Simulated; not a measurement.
# Decaying states in the gap of Mo2SeS3

How good a tunnel barrier is Mo2SeS3, and along which direction does it leak most?

Method: PBE DFT, plane waves, PAW files, in the first sound run; inputs show where later runs differ.

### Step 1. The starting structure

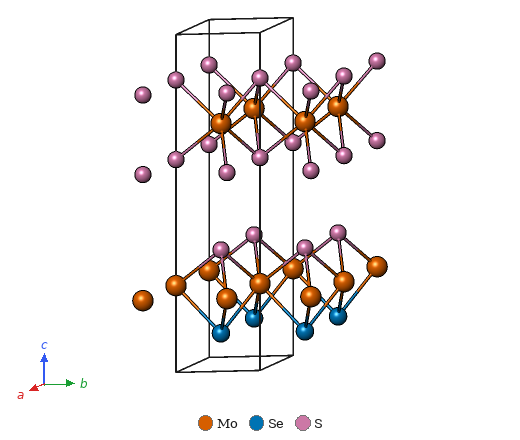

Start, viewed slightly off an axis; molybdenum orange, selenium blue, sulfur pink. 2×2×1 cells are drawn. Bonds to atoms that aren't drawn are left out. Some periodic images of atoms are drawn too.

As a file:

```cif
data_structure
_symmetry_space_group_name_H-M 'P3m1'
_symmetry_Int_Tables_number 156
_cell_length_a 3.2173
_cell_length_b 3.2173
_cell_length_c 13.0916
_cell_angle_alpha 90.000
_cell_angle_beta 90.000
_cell_angle_gamma 120.000
_cell_volume 117.35
loop_
_atom_site_label
_atom_site_type_symbol
_atom_site_symmetry_multiplicity
_atom_site_Wyckoff_symbol
_atom_site_fract_x
_atom_site_fract_y
_atom_site_fract_z
_atom_site_occupancy
Mo1 Mo 1 b 0.33333 0.66667 0.74772 1
Mo2 Mo 1 a 0.00000 0.00000 0.25673 1
Se1 Se 1 b 0.33333 0.66667 0.12667 1
S1 S 1 a 0.00000 0.00000 0.86545 1
S2 S 1 a 0.00000 0.00000 0.62992 1
S3 S 1 b 0.33333 0.66667 0.37353 1
```

### Step 2. The bulk crystal and its band edges

The energy window and the wavevectors of the next steps follow from the band edges, so these are searched first, off the mesh as well.

Contents of input.yaml:

```yaml
crystal:
  lattice:
    - [3.2172830351, 0.0, 0.0]
    - [-1.6086415176, 2.7862488396, 0.0]
    - [0.0, 0.0, 13.09156565]
  atoms:
    - { symbol: Mo, position: [0.3333333333, 0.6666666667, 0.74771524] }
    - { symbol: Mo, position: [0.0, 0.0, 0.25673034] }
    - { symbol: Se, position: [0.3333333333, 0.6666666667, 0.12666645] }
    - { symbol: S, position: [0.0, 0.0, 0.86544516] }
    - { symbol: S, position: [0.0, 0.0, 0.62991674] }
    - { symbol: S, position: [0.3333333333, 0.6666666667, 0.37352606] }
kpoints:
  mp_grid: { grid: [8, 8, 2] }
  band_path: { path: [VBM, CBM], npoints: 30 }
scf:
  occupations: { method: fixed }
hamiltonian:
  xc: pbe
output:
  eigenvalues: true
```

Run with:

```sh
$ dft run input.yaml --threads 2 --pin off --max-ram 4096MiB --backend cpu --events-out ev --progress --plain --runs-dir out
```

Numbers of over 12 decimals in the logs are rounded to 6 here.

What it wrote:

```text
Engine: dft, aarch64-unknown-linux-gnu
Pseudopotentials: kind: paw
Pseudopotential: Mo, paw, valence charge 14, recommended cutoff 420 eV (normal), Mo.paw
Pseudopotential: Se, paw, valence charge 16, recommended cutoff 420 eV (normal), Se.paw
Pseudopotential: S, paw, valence charge 6, recommended cutoff 420 eV (normal), S.paw
Functional definition: PBE
  parameter kappa = 0.804
  parameter beta = 0.066725
  exchange = pbe_x(kappa = kappa, mu = beta*pi^2/3)
  correlation = pbe_c(beta = beta)
Crystal: 6 atoms, lattice volume = 117.355 Å³
Basis set: ecut = 420 eV, 2323 PW (Γ)
Bands: 38, of which v1, the nominal top of the filled ones, is band 31 counted from 1 (30 counted from 0)
Symmetry: 6 space group operations
Space group: P3m1 (ITA 156), of the structure as read, at distance tolerance 4.9e-5 Å
k-points: 20 of 128 (time reversal used)
Non-local potential: Mo, projectors of the file, l = 0: 3, l = 1: 2, l = 2: 2, l = 3: 1
Non-local potential: Se, projectors of the file, l = 0: 2, l = 1: 2, l = 2: 3, l = 3: 1
Non-local potential: S, projectors of the file, l = 0: 2, l = 1: 2, l = 2: 2
PAW form: soft (Blöchl's): semilocal exchange-correlation on the pseudo side does not see the compensation charge
PAW one-centre angular grid: Mo, 590 points (default); XC on 64 Gauss nodes
PAW one-centre angular grid: Se, 590 points (default); XC on 64 Gauss nodes
PAW one-centre angular grid: S, 110 points (default); XC on 64 Gauss nodes
Initial density: superposition of atomic densities (neutral atoms: chi_scale 0, normalization atom), corrected by the library's trained network
Initial wavefunctions: pseudopotential atomic-orbital guess
Functional: x = pbe(κ = 0.804, μ = 0.219515), c = pbe(β = 0.066725)
SCF iter   1: F=—  HF=-18092.265063 eV  |F-HF|=—  |Δ(HF+E_count)|=         —  Δρ=5.40e-3  dr2=5.78e-2  ethr=1.77e-3  ⟨swp⟩=5.0  Hψ=2590  notcnv=0  defer=89
preconditioner: auto → Resta (q_TF=auto, 2.453 Å⁻¹)  ε∞=7.9  [insulator: Δε(μ)=1.041 eV  Ē_g=7.803 eV  n_scr=40 (ndim 8)  ℏωp=20.6 eV  f_vac=0.062  ε∞_Penn≈7.9]
SCF iter   2: F=—  HF=-18092.268721 eV  |F-HF|=—  |Δ(HF+E_count)|=   3.66e-3  Δρ=2.97e-3  dr2=5.19e-3  ethr=9.33e-5  ⟨swp⟩=2.0  Hψ=960  notcnv=0  defer=100
SCF iter   3: F=—  HF=-18092.271849 eV  |F-HF|=—  |Δ(HF+E_count)|=   3.13e-3  Δρ=1.46e-3  dr2=1.74e-3  ethr=8.37e-6  ⟨swp⟩=2.5  Hψ=1101  notcnv=0  defer=100
SCF iter   4: F=—  HF=-18092.272855 eV  |F-HF|=—  |Δ(HF+E_count)|=   1.01e-3  Δρ=4.64e-4  dr2=1.01e-3  ethr=2.80e-6  ⟨swp⟩=2.1  Hψ=1105  notcnv=0  defer=99
SCF iter   5: F=—  HF=-18092.272727 eV  |F-HF|=—  |Δ(HF+E_count)|=   1.28e-4  Δρ=1.74e-4  dr2=1.47e-4  ethr=1.62e-6  ⟨swp⟩=2.0  Hψ=909  notcnv=0  defer=67
SCF iter   6: F=—  HF=-18092.272692 eV  |F-HF|=—  |Δ(HF+E_count)|=   3.52e-5  Δρ=9.47e-5  dr2=3.47e-5  ethr=2.37e-7  ⟨swp⟩=2.1  Hψ=969  notcnv=0  defer=41
SCF iter   7: F=—  HF=-18092.272683 eV  |F-HF|=—  |Δ(HF+E_count)|=   8.81e-6  Δρ=4.74e-5  dr2=5.61e-6  ethr=5.59e-8  ⟨swp⟩=2.0  Hψ=1309  notcnv=0  defer=41
SCF iter   8: F=—  HF=-18092.272683 eV  |F-HF|=—  |Δ(HF+E_count)|=   9.54e-8  Δρ=2.24e-5  dr2=9.93e-7  ethr=9.05e-9  ⟨swp⟩=2.0  Hψ=955  notcnv=0  defer=41
SCF iter   9: F=—  HF=-18092.272684 eV  |F-HF|=—  |Δ(HF+E_count)|=   3.27e-7  Δρ=8.32e-6  dr2=1.64e-7  ethr=1.60e-9  ⟨swp⟩=2.0  Hψ=993  notcnv=0  defer=41
SCF iter  10: F=-18092.272684 eV  HF=-18092.272684 eV  |F-HF|=5.04e-9  |Δ(HF+E_count)|=   7.15e-8  Δρ=3.39e-6  dr2=3.15e-8  ethr=1.61e-10  ⟨swp⟩=9.4  Hψ=2547  notcnv=0
SCF 1 converged in 10 iterations: F = -18092.272684 eV  dr2 = 3.15e-8
  greatest PAW one-centre occupation: 1.000 electrons in one spin orbital (limit 2), on the Se atom at site 2 (counted from 0), in its partial waves of l = 2
NSCF: frozen V_eff on 34 k-points
NSCF: frozen V_eff on 34 k-points
[...]
SCF converged after 10 iterations
Free energy (F): -18092.272684 eV
Harris-Foulkes:  -18092.272684 eV  (|F-HF|=5.04e-9)
Internal energy: -18092.272684 eV  (E = F + TS)
E sigma→0 (E₀):  -18092.272684 eV
Fermi energy:    10.301330 eV
--- Per-component energies (eV) ---
  E_band       = -708.936042
  E_kinetic    = 1322.957418
  E_local      = -7789.607472  (includes V_loc(G=0)·N_el)
  E_nonlocal   = -225.343971
  E_hartree    = 3443.279093
  E_xc         = -763.880773
  E_vxc        = -820.412814  (∫ρ·V_xc dr)
  E_paw        = -10114.265675  (= ΣΔE_a)
  E_vpaw       = -83.097582  (= ΣTr[D̂ρ^β])
  E_aug_tail   = -0.000513  (compensation charges beyond the density's cutoff)
  E_ewald      = -3965.410791
  E_smearing   = -0.000000  (= −TS)
  E_closure    = 0.000000  (closes the sum)
  Σ components = -18092.272684   (vs F -18092.272684, Δ=0.00e0)
--- Band table (eV; the first three rows and the last of 20) ---
  k-point 0: bands = [... 27 lower, 8.7721, 8.8540, 9.4695, 10.3013, 12.2788, 12.2788, 12.5738, 12.5738, ... 3 higher]
  k-point 1: bands = [... 27 lower, 8.7720, 8.7720, 9.9183, 10.1622, 12.2783, 12.2783, 12.5748, 12.5748, ... 3 higher]
  k-point 2: bands = [... 27 lower, 8.5051, 9.1435, 9.4641, 9.9675, 12.1027, 12.1392, 12.3322, 12.4896, ... 3 higher]
  k-point 19: bands = [... 27 lower, 7.6641, 7.8761, 9.4110, 9.8205, 11.2875, 11.7449, 12.7559, 12.8094, ... 3 higher]
```

Run time: 47 s. Hardware: 2 threads of Arm Neoverse N1, shared host; peak memory 0.37 GiB.

Reading the cycles: dr2 is the Hartree energy of the density residual (eV), the measure of convergence; HF is the Harris–Foulkes estimate of the energy, which meets the free energy F at convergence.

Numbers from this step:

```
free energy         : -18092.2727 eV
Fermi energy        : 10.30 eV
gap on the k-mesh   : 0.9851 eV
gap on path         : 0.7960 eV, by band count; negative where bands overlap
direct gap on path  : 1.163 eV
edge places on path : 0, 1.302 1/A along the path
```

The electronic bands at the labelled points (eV, zero at the Fermi level (highest filled level under fixed occupations); v1 is the highest filled band, c1 the lowest empty one):

```tsv
point	v4	v3	v2	v1	c1	c2	c3	c4
VBM	-1.53	-1.45	-0.83	0.00	1.98	1.98	2.27	2.27
CBM	-2.67	-2.48	-0.76	-0.37	0.80	1.29	2.11	2.75
```

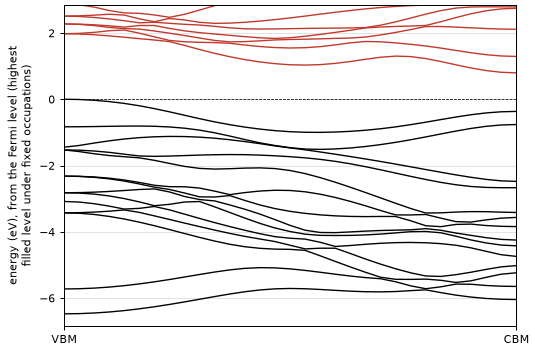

Electronic bands along the path; lines of filled and empty bands in two colours.

The searched edges give 0.796 eV, under the 0.985 eV of the mesh, which misses an edge.

### Step 3. Complex bands

This step: PBE DFT, plane waves, PAW files; complex bands by layer matching along the plane's normal.

The same crystal is laid in a cell whose first two vectors span the (001) plane (indices of the standard conventional cell, whose axes can be ordered otherwise than in the bulk input). At fixed energy and wavevector in the plane the solver finds all kz, real and complex. A few wavevectors are listed, (0, 0), (-0.3333, 0.3333) and (0.5, 0) in units of the plane's reciprocal vectors; the slowest state needn't be among them.

Contents of input.yaml:

```yaml
crystal:
  lattice:
    - [3.2172830351, 0.0, 0.0]
    - [1.6086415176, 2.7862488396, 0.0]
    - [0.0, 0.0, 13.09156565]
  atoms:
    - { symbol: Mo, position: [0.3333333333, 0.3333333333, 0.74771524] }
    - { symbol: Mo, position: [0.0, 0.0, 0.25673034] }
    - { symbol: Se, position: [0.3333333333, 0.3333333333, 0.12666645] }
    - { symbol: S, position: [0.0, 0.0, 0.86544516] }
    - { symbol: S, position: [0.0, 0.0, 0.62991674] }
    - { symbol: S, position: [0.3333333333, 0.3333333333, 0.37352606] }
kpoints:
  mp_grid: { grid: [8, 8, 2] }
scf:
  occupations: { method: fixed }
hamiltonian:
  xc: pbe
output:
  eigenvalues: true
  transmission:
    leads: [[0, 0]]
    kpoints: [[0.0, 0.0], [-0.3333, 0.3333], [0.5, 0.0]]
    e_range: [-1.0, 1.8]
    de: 0.07
```

What it wrote:

```text
[...]
Crystal: 6 atoms, lattice volume = 117.355 Å³
Basis set: ecut = 420 eV, 2323 PW (Γ)
Bands: 38, of which v1, the nominal top of the filled ones, is band 31 counted from 1 (30 counted from 0)
Symmetry: 6 space group operations
[...]
k-points: 20 of 128 (time reversal used)
[...]
SCF iter   1: F=—  HF=-18092.265050 eV  |F-HF|=—  |Δ(HF+E_count)|=         —  Δρ=5.40e-3  dr2=5.78e-2  ethr=1.77e-3  ⟨swp⟩=5.0  Hψ=2591  notcnv=0  defer=89
[...]
SCF iter  10: F=-18092.272684 eV  HF=-18092.272684 eV  |F-HF|=4.96e-9  |Δ(HF+E_count)|=   7.26e-8  Δρ=3.41e-6  dr2=3.18e-8  ethr=1.61e-10  ⟨swp⟩=9.4  Hψ=2527  notcnv=0
SCF 1 converged in 10 iterations: F = -18092.272684 eV  dr2 = 3.18e-8
[...]
transmission: 19 of 57 steps passed
transmission: 38 of 57 steps passed
transmission: 57 of 57 steps passed
SCF converged after 10 iterations
Free energy (F): -18092.272684 eV
[...]
Internal energy: -18092.272684 eV  (E = F + TS)
E sigma→0 (E₀):  -18092.272684 eV
Fermi energy:    10.301330 eV
[...]
--- Band table (eV; the first three rows and the last of 20) ---
  k-point 0: bands = [... 27 lower, 8.7721, 8.8540, 9.4695, 10.3013, 12.2788, 12.2788, 12.5738, 12.5738, ... 3 higher]
  k-point 1: bands = [... 27 lower, 8.7720, 8.7720, 9.9183, 10.1622, 12.2783, 12.2783, 12.5748, 12.5748, ... 3 higher]
  k-point 2: bands = [... 27 lower, 8.5051, 9.1435, 9.4641, 9.9675, 12.1027, 12.1392, 12.3322, 12.4896, ... 3 higher]
  k-point 19: bands = [... 27 lower, 7.6641, 7.8761, 9.4110, 9.8205, 11.2875, 11.7449, 12.7559, 12.8094, ... 3 higher]
--- Transmission ---
  basis      : 85 plane waves across, 19 finite elements along
  points     : 3, as listed
  energies   : 41 from -1.000000 to 1.800000 eV about the Fermi level, 0.070000 eV apart; the leads are filled to 0.492565 eV, and channels, transmission and decay are at 0.470000 eV
  crystal 0  : S3Mo2Se1, at the sites [0, 0], period 13.0916 Å: whole cells are its period
    offset         : up to 0.0000 Å between an atom of the period and one for which it stands
    channels       : 0.000000e0 a spin
    conductance    : none, the energies end too early or step too widely for 300 K: set another output.transmission.e_range or a lower de, or, where they end at an eighth of basis.ecutwfc, a higher one
    slowest decay  : 0.3797 /Å at (0.0000, 0.0000)
```

It took 31 s on 2 threads; peak memory 0.37 GiB.

This step gave:

```
level to which the leads are filled                       : 0.4926 eV from the Fermi level
decay constant at the filling level, zone centre          : 0.3797 Å⁻¹
decay constant at the filling level, slowest listed point : 0.3797 Å⁻¹
```

K parallel (0, 0); values up to 1.377 1/Å, a degenerate pair printed once or twice; energies at which all values exceed this have no row. Table of Im kz of the slowest decaying states by energy, zero at the highest filled level on the SCF mesh:

```tsv
energy (eV)	decay 1 (Å⁻¹)	decay 2 (Å⁻¹)	decay 3 (Å⁻¹)	decay 4 (Å⁻¹)
-1.000	0.0631	0.743	1.07	1.13
-0.790	0.767	1.04	1.11	-
-0.580	0.783	1.01	1.10	-
-0.370	0.0243	0.792	0.979	1.08
-0.230	0.0591	0.796	0.957	1.06
-0.020	0.798	0.919	1.04	-
0.190	0.231	0.797	0.877	1.01
0.400	0.344	0.793	0.825	0.987
0.610	0.455	0.752	0.788	0.955
0.820	0.616	0.782	0.917	-
1.030	0.625	0.778	0.869	-
1.170	0.620	0.640	0.787	0.820
1.380	0.634	0.768	-	-
1.590	0.637	0.723	-	-
1.800	0.639	0.657	-	-
```

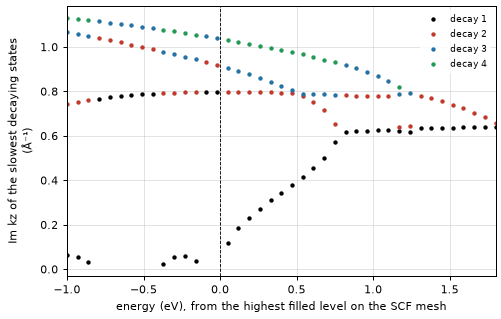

Im kz of the slowest decaying states, plotted against energy.

K parallel (-0.3333, 0.3333); values up to 1.377 1/Å, a degenerate pair printed once or twice; energies at which all values exceed this have no row. The Im kz of the slowest decaying states by energy, zero at the highest filled level on the SCF mesh:

```tsv
energy (eV)	decay 1 (Å⁻¹)	decay 2 (Å⁻¹)	decay 3 (Å⁻¹)	decay 4 (Å⁻¹)
-1.000	0.440	0.441	0.565	1.21
-0.790	0.296	0.451	0.454	1.27
-0.580	0.329	0.460	0.464	1.30
-0.370	0.466	0.472	1.32	-
-0.230	0.309	0.470	0.475	1.33
-0.020	0.365	0.473	0.480	1.35
0.190	0.382	0.474	0.482	1.35
0.400	0.385	0.474	0.481	1.32
0.610	0.379	0.470	0.475	1.25
0.820	0.366	0.464	0.648	0.905
1.030	0.347	0.450	0.488	1.22
1.170	0.332	0.427	0.481	1.21
1.380	0.302	0.471	0.651	0.933
1.590	0.264	0.460	0.468	1.18
1.800	0.211	0.442	0.447	1.22
```

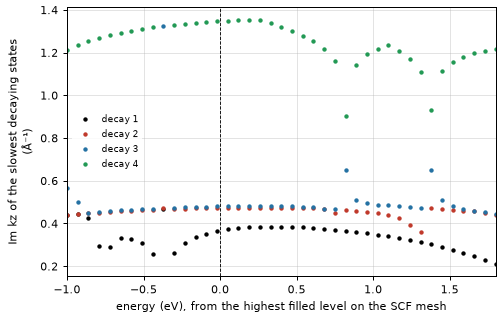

Im kz of the slowest decaying states against energy.

K parallel (0.5, 0); values up to 1.377 1/Å, a degenerate pair printed once or twice; energies at which all values exceed this have no row. Table of Im kz of the slowest decaying states by energy, zero at the highest filled level on the SCF mesh:

```tsv
energy (eV)	decay 1 (Å⁻¹)	decay 2 (Å⁻¹)	decay 3 (Å⁻¹)	decay 4 (Å⁻¹)
-1.000	0.332	0.343	0.560	-
-0.790	0.455	0.539	0.598	-
-0.580	0.508	0.539	0.667	-
-0.370	0.538	0.542	0.707	-
-0.230	0.536	0.559	0.726	-
-0.020	0.513	0.549	0.579	0.750
0.190	0.493	0.553	0.595	0.769
0.400	0.478	0.547	0.609	0.785
0.610	0.462	0.537	0.624	0.797
0.820	0.444	0.524	0.645	0.807
1.030	0.423	0.507	0.704	0.815
1.170	0.406	0.494	0.729	0.819
1.380	0.374	0.450	0.472	0.824
1.590	0.327	0.447	0.730	0.827
1.800	0.235	0.279	0.416	0.829
```

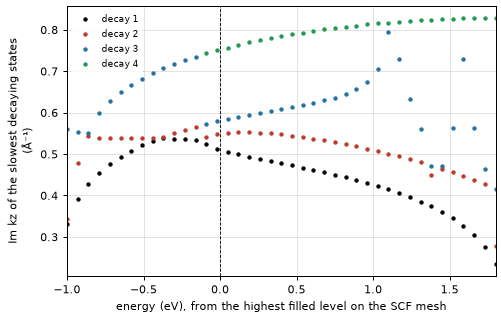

Im kz of the slowest decaying states, plotted against energy.

At +0.47 eV, the grid energy nearest the filling level (the middle of the gap on the SCF mesh), the slowest state at the listed wavevectors decays with κ = 0.380 Å⁻¹, its amplitude falling by e over 2.6 Å. Through 1 nm of this crystal that state's transmission falls by exp(−2 × 0.380 Å⁻¹ × 10 Å) = 5.0e-4.

### Step 4. Decay over the two-dimensional zone

The listed points could miss the slowest state, so one energy near mid-gap is solved on a mesh of 16×16.

input.yaml: that of step 3 with these lines changed.

```diff
@@ -20,6 +20,2 @@
   eigenvalues: true
-  transmission:
-    leads: [[0, 0]]
-    kpoints: [[0.0, 0.0], [-0.3333, 0.3333], [0.5, 0.0]]
-    e_range: [-1.0, 1.8]
-    de: 0.07
+  transmission: { leads: [[0, 0]], kmesh: [16, 16], e_range: [0.4, 0.41], de: 0.05 }
```

What it wrote:

```text
[...]
Crystal: 6 atoms, lattice volume = 117.355 Å³
Basis set: ecut = 420 eV, 2323 PW (Γ)
Bands: 38, of which v1, the nominal top of the filled ones, is band 31 counted from 1 (30 counted from 0)
Symmetry: 6 space group operations
[...]
k-points: 20 of 128 (time reversal used)
[...]
SCF iter   1: F=—  HF=-18092.265050 eV  |F-HF|=—  |Δ(HF+E_count)|=         —  Δρ=5.40e-3  dr2=5.78e-2  ethr=1.77e-3  ⟨swp⟩=5.0  Hψ=2591  notcnv=0  defer=89
[...]
SCF iter  10: F=-18092.272684 eV  HF=-18092.272684 eV  |F-HF|=4.96e-9  |Δ(HF+E_count)|=   7.26e-8  Δρ=3.41e-6  dr2=3.18e-8  ethr=1.61e-10  ⟨swp⟩=9.4  Hψ=2527  notcnv=0
SCF 1 converged in 10 iterations: F = -18092.272684 eV  dr2 = 3.18e-8
[...]
transmission: 57 of 570 steps passed
transmission: 114 of 570 steps passed
[...]
transmission: 570 of 570 steps passed
SCF converged after 10 iterations
Free energy (F): -18092.272684 eV
[...]
Internal energy: -18092.272684 eV  (E = F + TS)
E sigma→0 (E₀):  -18092.272684 eV
Fermi energy:    10.301330 eV
[...]
--- Band table (eV; the first three rows and the last of 20) ---
  k-point 0: bands = [... 27 lower, 8.7721, 8.8540, 9.4695, 10.3013, 12.2788, 12.2788, 12.5738, 12.5738, ... 3 higher]
  k-point 1: bands = [... 27 lower, 8.7720, 8.7720, 9.9183, 10.1622, 12.2783, 12.2783, 12.5748, 12.5748, ... 3 higher]
  k-point 2: bands = [... 27 lower, 8.5051, 9.1435, 9.4641, 9.9675, 12.1027, 12.1392, 12.3322, 12.4896, ... 3 higher]
  k-point 19: bands = [... 27 lower, 7.6641, 7.8761, 9.4110, 9.8205, 11.2875, 11.7449, 12.7559, 12.8094, ... 3 higher]
--- Transmission ---
  basis      : 85 plane waves across, 19 finite elements along
  points     : 30, standing for a mesh of 16 x 16
  energies   : 1 from 0.400000 to 0.400000 eV about the Fermi level; the leads are filled to 0.492565 eV, and channels, transmission and decay are at 0.400000 eV
  crystal 0  : S3Mo2Se1, at the sites [0, 0], period 13.0916 Å: whole cells are its period
[...]
channels       : 0.000000e0 a spin
    conductance    : none, crystal 0 has no channel at the energies, or these end too early or step too widely for 300 K: set another output.transmission.e_range or a lower de, or, where they end at an eighth of basis.ecutwfc, a higher one
    slowest decay  : 0.2686 /Å at (0.3125, 0.1250)
```

Elapsed: 25 s, on 2 threads; peak memory 0.42 GiB.

Numbers from this step:

```
least decay constant on the mesh : 0.2686 Å⁻¹
```

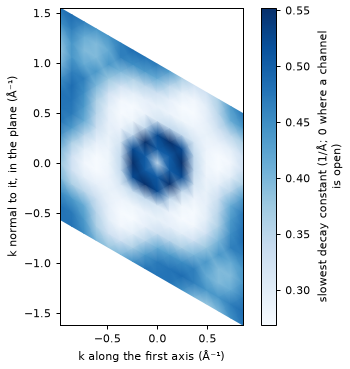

Slowest decay constant (1/Å; 0 where a channel is open) over k1 and k2. At 0.4000 eV from the Fermi level.

The least value on the mesh is 0.269 Å⁻¹ at +0.40 eV. At that energy the listed points give about 0.344 Å⁻¹ by interpolation, so they missed the slowest state.

[end of part 1 of 2]

[Logs are printed without paths, hosts, clocks, repeated set-up lines and the standing remarks that a program may print on its own settings, such as how far it seeks lower states.]

[Hosts, paths, dates, database ids (printed as entryN), source tags and the programs' standing remarks are cut or masked in the printed files.]
